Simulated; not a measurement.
# LuVO3: checking a spin model with pencil and paper

Task: from a short table of exchange couplings for LuVO3, derive the molecular field and what follows from it.

Method: PBEsol with U = 3.2 eV on V d; plane-wave spin-polarised DFT, collinear, default PAW files, exchange couplings from one run's states.

In doubt: couplings from runs with rigid moments are approximate, which bears on exchange couplings and what follows from them.

## Step 1: The starting structure

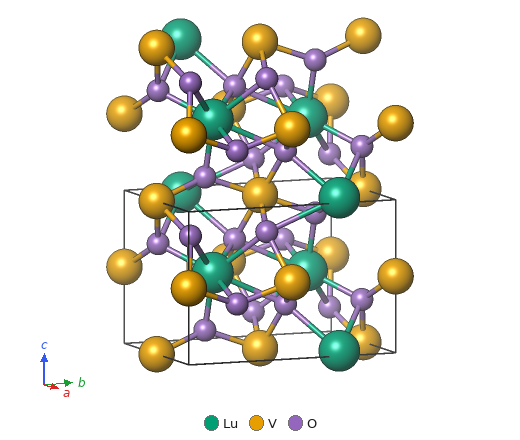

The cell as given, slightly off an axis (lutetium teal, vanadium orange, oxygen purple). 1×1×2 cells are drawn. Some periodic images of atoms are drawn too.

## Step 2: The couplings

input.yaml

```yaml
crystal:
  lattice:
    - [5.658672, 0.0, 0.0]
    - [0.0, 7.593422, 0.0]
    - [0.0, 0.0, 5.241979]
  atoms:
    - { symbol: Lu, position: [0.928692, 0.75, 0.022912] }
    - { symbol: Lu, position: [0.428692, 0.75, 0.477088] }
    - { symbol: Lu, position: [0.571308, 0.25, 0.522912] }
    - { symbol: Lu, position: [0.071308, 0.25, 0.977088] }
    - { symbol: V, position: [0.5, 0.5, 0.0], spin: 1.5 }
    - { symbol: V, position: [0.5, 0.0, 0.0], spin: 1.5 }
    - { symbol: V, position: [0.0, 0.5, 0.5], spin: 1.5 }
    - { symbol: V, position: [0.0, 0.0, 0.5], spin: 1.5 }
    - { symbol: O, position: [0.445477, 0.25, 0.12963] }
    - { symbol: O, position: [0.186112, 0.93477, 0.190344] }
    - { symbol: O, position: [0.186112, 0.56523, 0.190344] }
    - { symbol: O, position: [0.686112, 0.93477, 0.309656] }
    - { symbol: O, position: [0.686112, 0.56523, 0.309656] }
    - { symbol: O, position: [0.945477, 0.25, 0.37037] }
    - { symbol: O, position: [0.054523, 0.75, 0.62963] }
    - { symbol: O, position: [0.313888, 0.43477, 0.690344] }
    - { symbol: O, position: [0.313888, 0.06523, 0.690344] }
    - { symbol: O, position: [0.813888, 0.43477, 0.809656] }
    - { symbol: O, position: [0.813888, 0.06523, 0.809656] }
    - { symbol: O, position: [0.554523, 0.75, 0.87037] }
magnetization:
  spin_polarized: true
kpoints:
  mp_grid: { grid: [6, 4, 6] }
  band_path:
    path:
      - [0.0, 0.0, 0.0]
      - [0.5, 0.0, 0.0]
      - [0.5, 0.5, 0.0]
      - [0.0, 0.0, 0.0]
      - [0.0, 0.0, 0.5]
      - [0.5, 0.5, 0.5]
      - [0.0, 0.5, 0.0]
    npoints: 11
hamiltonian:
  xc: pbesol
  hubbard:
    sites: [{ species: V, l: d, u_eff: 3.2, starting_ns: occupation_matrices }]
    projectors: ortho-atomic
scf:
  occupations: { method: fermi_dirac, width: 0.1 }
  lower_state_search: "off"
output:
  write_bands: true
  eigenstates:
    nscf_kmesh: { grid: [6, 6, 6] }
    top_band: c168
    exchange_couplings: { magnetic: [{ species: V }] }
checkpoint:
  read: ground.run
```

The run is started by

```console
> dft run input.yaml --threads 32 --pin off --max-ram 92160MiB --backend cuda --events-out ev --progress --plain --runs-dir out --max-vram 78GiB
```

Numbers of over 12 decimals in the logs are rounded to 6 here.

Log:

```text
Warning: checkpoint.read: this deck types DFT+U occupations (hamiltonian.hubbard.sites[].starting_ns) that are not shown to be those of the saved run. The run lays them and its moments on the saved charge alone, without the saved matrices and orbitals. Where it can, it adopts starting moments for atoms that the deck gives none. It can end on another state than the saved one. A deck that types no starting_ns takes the saved state as far as its other differences allow
[...]
k-point 47 ↓: bands = ["-49.3510", "-49.3510", "-49.3510", "-49.3510", "-41.1985", "-41.1985", "-41.1985", "-41.1985", "-23.8001", "-23.8001", "-23.8001", "-23.8001", "-23.6800", "-23.6800", "-23.6800", "-23.6800", "-22.5194", "-22.5194", "-22.5194", "-22.5194", "-12.2470", "-12.2470", "-12.2470", "-12.2470", "-12.0821", "-12.0821", "-12.0821", "-12.0821", "-11.9500", "-11.9500", "-11.9500", "-11.9500", "-4.2618",  [...]
Occupation matrices written to <dir>
[key lines of the parts left out:]
SCF converged after 15 iterations
```

Wall time 86 s (1 × NVIDIA GB200 with 32 threads of Arm Neoverse V2, shared host); peak memory 7.8 GiB.

This run about the ferromagnetic state, at constrained moments, gave the couplings below. The convention is E = −Σ J_ij e_i·e_j over ordered pairs of unit vectors, so every pair counts twice and J > 0 favours parallel moments. The V atoms that carry the moments see the same couplings, so one of them stands for all; s is +1 for neighbours whose moment is parallel in this state and −1 for opposed ones.

```
distance (Å)  neighbours z   s  J (meV)
        3.80             2  +1     1.87
        3.86             4  +1     2.14
        5.24             2  +1  -0.0112
        5.41             8  +1   0.0622
```

Shells beyond 5.41 Å are left out: from this cut on the running sum stays, over the next shells, within 2.5 % of the sum out to 8.6 Å, so closeness to the program's value is partly built in; the exercise shows the formula.

## Step 3: The molecular field

Replace the neighbours of one spin by their thermal mean, ⟨e_j⟩ = s_j m ẑ. Since each pair enters the energy twice, the spin feels E = −h e_z with h = 2 J₀ m and J₀ = Σ z s J. A classical unit vector in this field has m = L(h/k_BT), and the Langevin function starts as L(x) ≈ x/3. A solution with m ≠ 0 first appears where 2 J₀/(3 k_BT) = 1.

| distance (Å) | z × s × J | term (meV) | running J₀ (meV) | 2 J₀/3k_B (K) |
| --- | --- | --- | --- | --- |
| 3.80 | 2 × (+1) × (1.87) | 3.74 | 3.74 | 28.9 |
| 3.86 | 4 × (+1) × (2.14) | 8.56 | 12.3 | 95.2 |
| 5.24 | 2 × (+1) × (-0.0112) | -0.0224 | 12.3 | 95.0 |
| 5.41 | 8 × (+1) × (0.0622) | 0.498 | 12.8 | 98.8 |

With k_B = 0.08617 meV/K: T = 2 × 12.78 / (3 × 0.08617) = 98.8 K. The program, summing all shells, gives 98.7 K.

## Step 4: A check against total energies

The energy of a collinear order is −Σ z s J a spin, with the signs s of that order. Summed by program over every pair out to 8.6 Å, against the free energies of self-consistent runs at a smearing of 0.1 eV (meV a magnetic atom, above «ferro ++++»; q in fractions of the reciprocal vectors of the smallest cell):

| typed order | from the couplings | self-consistent | largest moment (μB) |
| --- | --- | --- | --- |
| antiferro q=(1/2,0,0) +−+−+−+− | 8.89 | 7.68 | 1.52 |
| antiferro q=(1/2,0,1/2) +−+−+−−+ | 12.3 | 8.80 | 1.53 |
| antiferro q=(0,0,1/2) +−+−+−−+ | 13.0 | 11.1 | 1.52 |
| antiferro +−−+ | 24.5 | 19.4 | 1.50 |

## Step 5: Outcome

| Quantity | Value |
| --- | --- |
| J₀ from the table | 12.8 meV |
| mean-field temperature by hand | 98.8 K |
| mean-field temperature of the program | 98.7 K |

The table gives J₀ = 12.8 meV and a mean-field temperature of 98.8 K, 0.17 % from the program's value. Summed by distance, the neighbours at 3.86 Å support the order most, with 8.56 meV. The couplings miss the energies of the other orders by up to 39 %; leaving out the last 1 Å of pairs moves the sums by up to 0.312 meV. Fluctuations lower the estimate: 66.6 K by Tyablikov, against 98.7 K in mean field.

To bear in mind: In sibling runs with other settings (the kind of rotation, the Hubbard U, the functional and Hund's J; 3 of 7 at rigid moments) the mean-field temperature, where this order stays the lowest by its couplings, runs from 38.9 to 400 K. This exercise is set only for crystals whose listed pairs give the program's mean-field value within 4 %, so that agreement is no test of the method. Temperatures are for classical spins of fixed length. The cell is a computed entry of a database, at its computed volume; whether it is the phase that this substance takes at low temperature was not checked, so the results belong to this structure alone. The program's own search for lower states was off in the run that this rests on.

[Logs and program files are shortened in this print: banners, set-up blocks, solver, clock and traceback lines can be left out without a mark of their own.]

[Logs are printed without paths, hosts, clocks, repeated set-up lines and the standing remarks that a program may print on its own settings, such as how far it seeks lower states.]

[Hosts, paths, dates, database ids (printed as entryN), source tags and the programs' standing remarks are cut or masked in the printed files.]

[Where a cell is said to come from a database of computed structures, the database is the Materials Project.]
